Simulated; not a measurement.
Al: single-point calculation

System: Al (4 atoms in the cell).
Method: DFT LDA+D3(BJ), scalar-relativistic, plane waves, PAW, PAW set soft_1, no spin polarisation.

The structure derives from a Materials Project entry. Figures and captions count atoms from 1; the log counts them from 0 in places.

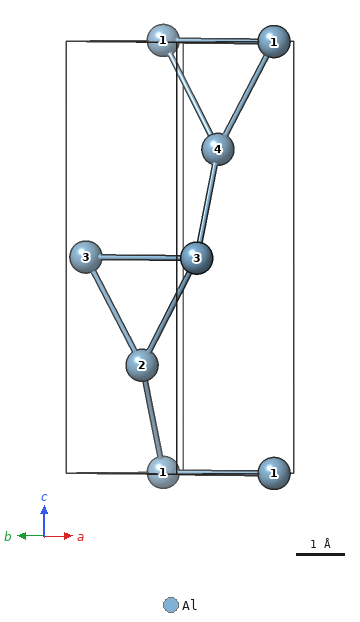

The structure (ball-and-stick view of the cell of the calculation, seen at an oblique angle; atoms are numbered from 1 in the order of the input).

**Summary**

| quantity | value |
| --- | --- |
| outcome | converged |
| space group (tolerance 0.01 Å) | C222₁ (20) |
| electrons treated | 12 |
| free energy | −2052.6961 eV |
| Fermi energy | 8.589 eV |
| gap on the k-point mesh | none (metallic) |
| pressure | 2.08 GPa |
| largest force (length of the vector) | 0.447 eV/Å |
| hardware | 2 threads of Arm Neoverse N1, 98 GiB of memory available, shared host |
| wall time | 38 s (CPU time 75 s) |
| peak memory | 0.72 GiB |

Notes on the run: the PAW datasets were made with another functional; the dispersion correction has no parameters fitted for this combination and takes those fitted for PBE.

**Input**
```yaml
crystal:
  lattice:
    - [2.7749349733, 0.0, 0.0]
    - [-1.3874674867, 2.4031641807, 0.0]
    - [0.0, 0.0, 9.1065785895]
  atoms:
    - { symbol: Al, position: [-0.1695174858, 0.0, 0.0] }
    - { symbol: Al, position: [0.3333333333, 0.6666666667, 0.25] }
    - { symbol: Al, position: [0.1695174858, 0.0, 0.5] }
    - { symbol: Al, position: [0.6666666667, 0.3333333333, 0.75] }
basis:
  ecutwfc: 420
kpoints:
  mp_grid: { grid: [18, 18, 6] }
hamiltonian:
  xc: lda
  pseudopotentials: { kind: paw, paw: { folder: soft_1 } }
  dispersion: d3bj
scf:
  occupations: { method: gaussian, width: 0.15 }
output:
  forces: true
  stress: true
  eigenvalues: true
  write_density: true
  write_potential: true
  elf: true
  volumetric_format: npy
```

Run as:
```bash
dft run input.yaml --threads 2 --pin off --max-ram 4096MiB --backend cpu --events-out ev --progress --plain --runs-dir out
```

**Output**
```
Warning: [file] the record states the generating functional pbe (its physics header spells it `PBE`), which answers neither for hamiltonian.xc's functional nor for the lda family's — results may be inconsistent (PPs are generated against a specific XC)
Warning: the engine holds no damping parameters fitted to this dispersion correction and functional, so the run takes those fitted to pbe (hamiltonian.dispersion, under Limitations)
Engine: dft, aarch64-unknown-linux-gnu
Pseudopotentials: kind: paw
Pseudopotential: Al, paw, valence charge 3, recommended cutoff 420 eV (normal), [file]
Functional definition: SPW92
  exchange = slater_x
  correlation = pw_c
Crystal: 4 atoms, lattice volume = 60.728 Å³
Basis set: ecut = 420 eV, 1195 PW (Γ)
Bands: 10, of which v1, the nominal top of the filled ones, is band 6 counted from 1 (5 counted from 0)
Symmetry: 4 space group operations
Space group: C2221 (ITA 20), of the structure as read, at distance tolerance 3.9e-5 Å
k-points: 364 of 1944 (time reversal used)
Non-local potential: Al, projectors of the file, l = 0: 2, l = 1: 2, l = 2: 1
PAW form: soft (Blöchl's): semilocal exchange-correlation on the pseudo side does not see the compensation charge
PAW frozen core: Al, regenerated for the run's functional, and the local potential with it (the file was generated under x = pbe(κ = 0.804, μ = 0.2195149727645171), c = pbe(β = 0.06672455060314922))
PAW one-centre angular grid: Al, 110 points (default); XC on 64 Gauss nodes
Initial density: superposition of atomic densities (chi_scale 0.1, normalization cell)
Initial wavefunctions: pseudopotential atomic-orbital guess
Functional: x = slater, c = lda
SCF iter   1: F=—  HF=-2052.942500 eV  |F-HF|=—  |Δ(HF+E_count)|=         —  Δρ=2.27e-2  dr2=3.04e-1  ethr=3.10e-3  ⟨swp⟩=6.7  Hψ=65356  notcnv=0  defer=20
automatic band count: the SCF goes on with 14 bands, as 10 were too few: the levels above may hold too much charge
preconditioner: auto → none  [metal: Δε(μ)=0.010 eV  Ē_g=9.348 eV  σ=0.150 eV  W_gap=0.04  n_scr=6 (ndim 8)  ℏωp=16.5 eV  f_vac=0.000  D(μ)=1.41/eV (n_scr^D=4)  sad-step TF]
SCF iter   2: F=—  HF=-2052.781280 eV  |F-HF|=—  |Δ(HF+E_count)|=   1.61e-1  Δρ=1.47e-2  dr2=1.27e-1  ethr=2.53e-3  ⟨swp⟩=1.0  Hψ=8008  notcnv=0  defer=26
SCF iter   3: F=—  HF=-2052.696465 eV  |F-HF|=—  |Δ(HF+E_count)|=   8.48e-2  Δρ=4.58e-4  dr2=1.08e-4  ethr=1.06e-3  ⟨swp⟩=1.0  Hψ=4345  notcnv=0  defer=26
SCF iter   4: F=—  HF=-2052.696146 eV  |F-HF|=—  |Δ(HF+E_count)|=   3.20e-4  Δρ=6.76e-5  dr2=5.13e-6  ethr=9.00e-7  ⟨swp⟩=2.0  Hψ=6564  notcnv=0  defer=26
SCF iter   5: F=—  HF=-2052.696145 eV  |F-HF|=—  |Δ(HF+E_count)|=   1.04e-6  Δρ=2.21e-5  dr2=1.13e-6  ethr=4.28e-8  ⟨swp⟩=2.0  Hψ=5842  notcnv=0  defer=26
SCF iter   6: F=-2052.696145 eV  HF=-2052.696145 eV  |F-HF|=1.48e-9  |Δ(HF+E_count)|=   3.13e-7  Δρ=3.74e-6  dr2=5.72e-9  ethr=8.33e-10  ⟨swp⟩=9.2  Hψ=31876  notcnv=0
SCF 1 converged in 6 iterations: F = -2052.696145 eV  dr2 = 5.72e-9
  greatest PAW one-centre occupation: 0.466 electrons in one spin orbital (limit 2), on the Al atom at site 2 (counted from 0), in its partial waves of l = 0
```

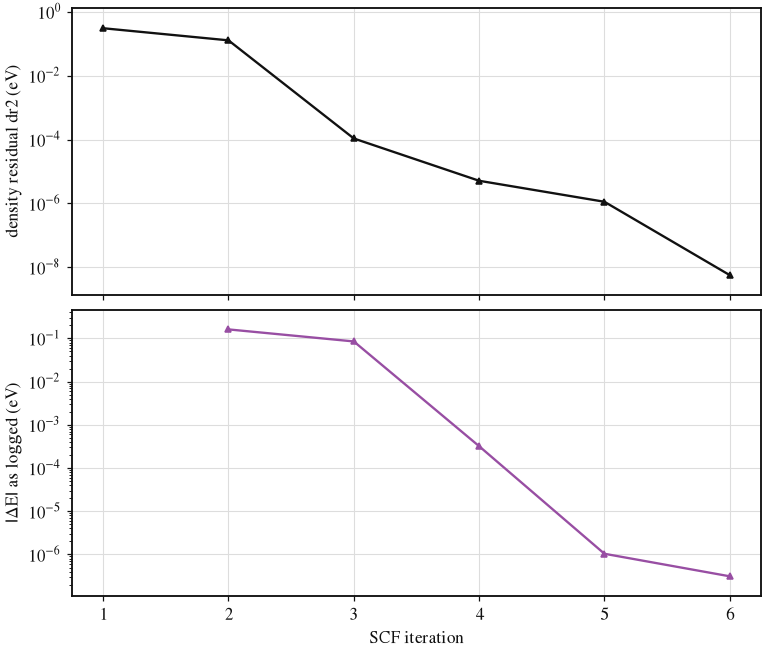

Convergence of the self-consistent field: density residual dr2 and size of the energy change against the SCF iteration. The residual falls at every step.

```
SCF converged after 6 iterations
Free energy (F): -2052.696145 eV
Harris-Foulkes:  -2052.696145 eV  (|F-HF|=1.48e-9)
Internal energy: -2052.680000 eV  (E = F + TS)
E sigma→0 (E₀):  -2052.688072 eV
Entropy (-TS):   -0.016145 eV (-4.036 meV/atom)
Fermi energy:    8.589405 eV
--- Per-component energies (eV) ---
  E_band       = 47.585243
  E_kinetic    = 95.638868
  E_local      = 43.822459  (includes V_loc(G=0)·N_el)
  E_nonlocal   = 44.056840
  E_hartree    = 0.519827
  E_xc         = -152.066816
  E_vxc        = -121.023390  (∫ρ·V_xc dr)
  E_paw        = -1781.559733  (= ΣΔE_a)
  E_vpaw       = -15.949134  (= ΣTr[D̂ρ^β])
  E_aug_tail   = -0.000018  (compensation charges beyond the density's cutoff)
  E_ewald      = -301.846693
  E_disp       = -1.467600  (pairwise vdW)
  E_core_change = 0.222866  (= ΣΔE_core)
  E_smearing   = -0.016145  (= −TS)
  E_closure    = 0.000000  (closes the sum)
  Σ components = -2052.696145   (vs F -2052.696145, Δ=0.00e0)
--- Forces (eV/Å), atoms counted from 1 ---
  atom   1  Al     0.44736369     0.00000000     0.00000000
  atom   2  Al     0.00000000    -0.31637317     0.00000000
  atom   3  Al    -0.44736369    -0.00000000     0.00000000
  atom   4  Al    -0.00000000     0.31637317     0.00000000
  max |Σ_I F_I| component: 5.55e-17 eV/Å
--- Stress (GPa, compression-positive) ---
        0.355981      -0.000000       0.000000
       -0.000000       0.624054       0.000000
        0.000000       0.000000       5.251438
  P = ⅓ Tr σ = 2.0772 GPa (20.772 kbar)
--- Band table (eV; the first three rows and the last of 364) ---
  k-point 0: bands = ["-3.0675", "-1.3023", "-1.3001", "3.6896", "4.0410", "12.0424", "12.0458", "19.8284", "19.9500", "20.2593", "20.3091", "20.5626", "20.9619", "21.1212"]
  k-point 1: bands = ["-3.0181", "-1.8383", "-0.6694", "2.7682", "5.0470", "10.5006", "13.6441", "19.6642", "19.9879", "20.1824", "20.2861", "20.3587", "20.8620", "20.8892"]
  k-point 2: bands = ["-2.8700", "-2.2794", "0.0557", "1.7782", "6.2906", "9.0232", "15.2843", "18.5070", "20.1001", "20.1211", "20.3392", "20.4205", "20.5662", "20.6549"]
  k-point 363: bands = ["2.0806", "2.0806", "5.3929", "5.3929", "7.4266", "7.4266", "8.6535", "8.6535", "10.8417", "10.8417", "12.1799", "12.1799", "12.6465", "12.6465"]
```

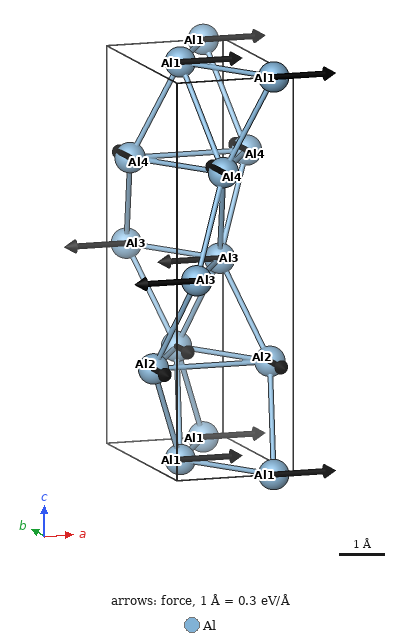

Forces on the atoms as black arrows (ball-and-stick view of the cell 2 times as large as that of the calculation, set on its symmetry axes, seen slightly off an axis; atoms are numbered from 1 in the order of the input). The largest act on Al1, Al3 (0.45 eV/Å); Al2, Al4 (0.32 eV/Å). The geometry is not a stationary point of this energy.

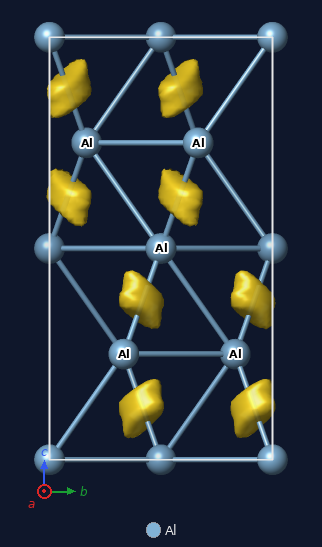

Isosurface of the electron localisation function at 0.7 (yellow), seen along the a axis. Only the valence region is drawn (cores and ρ < 0.01 e/Å³ removed). Sticks mark near contacts. The outline is the cell set on symmetry axes. The ELF exceeds this value in eight regions between bonded Al–Al atoms (shared pairs), counted in one cell of 8 atoms. Along the contacts the grid gives the following. Al–Al (2.77 Å): the ELF peaks at about 0.65 between the atoms. In a PAW calculation such maps are meaningful between the atoms, not at the nuclei.

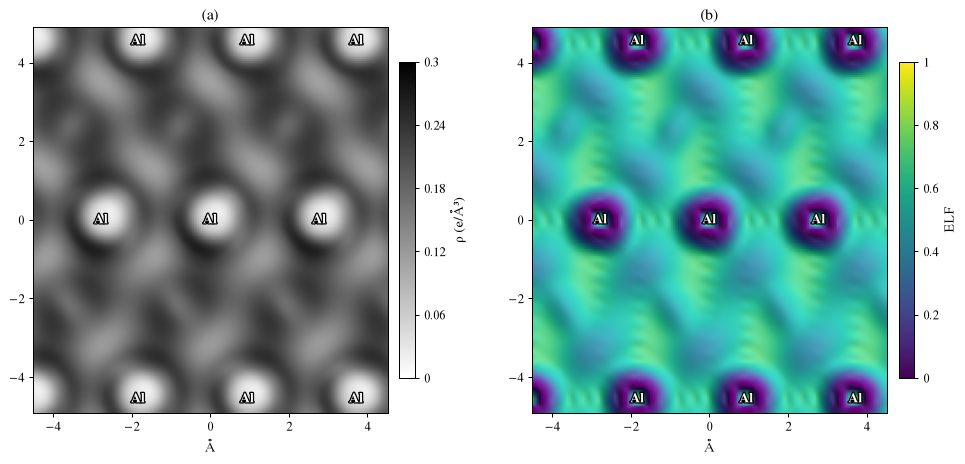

(a) valence charge density (pseudo); (b) electron localisation function on the (010) plane of the conventional cell. The section cuts through Al sites. Al–Al (2.77 Å): ρ at the midpoint is about 0.22 e/Å³; the ELF is about 0.65 at the midpoint, which marks metallic bonding. Away from the nuclei the density in this plane falls to 0.16 e/Å³ at its lowest.
